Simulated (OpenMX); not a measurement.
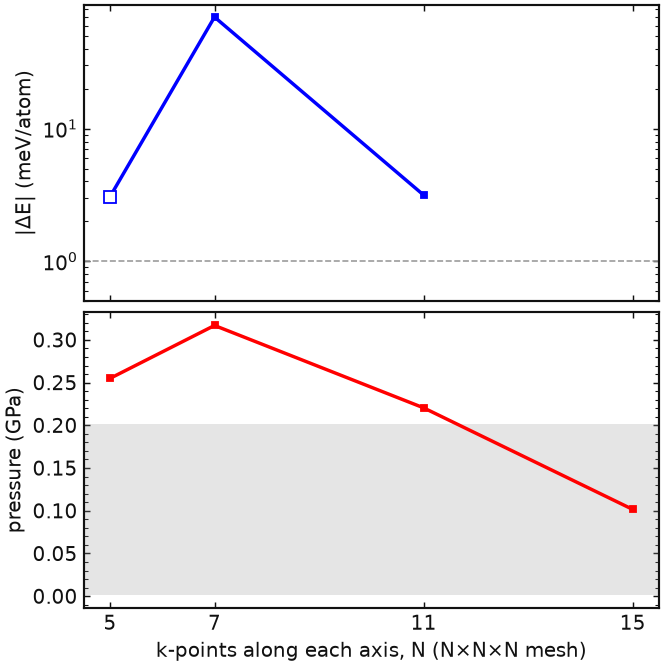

Scan of the k-point mesh.
I (P-1, 1 atom in the cell); OpenMX, Kohn-Sham DFT of a periodic cell, PBE, OpenMX 2013 PBE set; Fermi–Dirac smearing of 0.05 eV.
ΔE is the free energy less its value at the densest setting, 15×15×15.
Dashed lines or grey bands mark the tolerance: 1 meV/atom and 0.1 GPa.
On logarithmic panels, open markers lie below the reference value and filled ones above.

> What is enough for the free energy to 1 meV/atom?

The free energy at the last setting but one, 11×11×11, is still more than 1 meV/atom from the densest setting's value, so the scan doesn't show it converged. It is off by 3.1 meV/atom at 5×5×5, 70 meV/atom at 7×7×7 and 3.2 meV/atom at 11×11×11 (on both sides of it). The system is metallic at this level, and the Fermi surface makes the k-point sum converge slowly and unevenly.

> How does the pressure behave (tolerance 0.1 GPa)?

The pressure at the last setting but one, 11×11×11, is still more than 0.1 GPa from the densest setting's value, so the scan doesn't show it converged. It is 0.25 GPa at 5×5×5, 0.32 GPa at 7×7×7, 0.22 GPa at 11×11×11 and 0.10 GPa at 15×15×15.

Run times: 4 timed runs behind this (PBE single point) took 14 to 40 s of wall time each, on one thread of Arm Neoverse V1 or Intel Xeon 6975P-C (Granite Rapids). Launch command: `openmx I.dat -nt 1 > I.std`. The hosts were shared, so the times are rough.
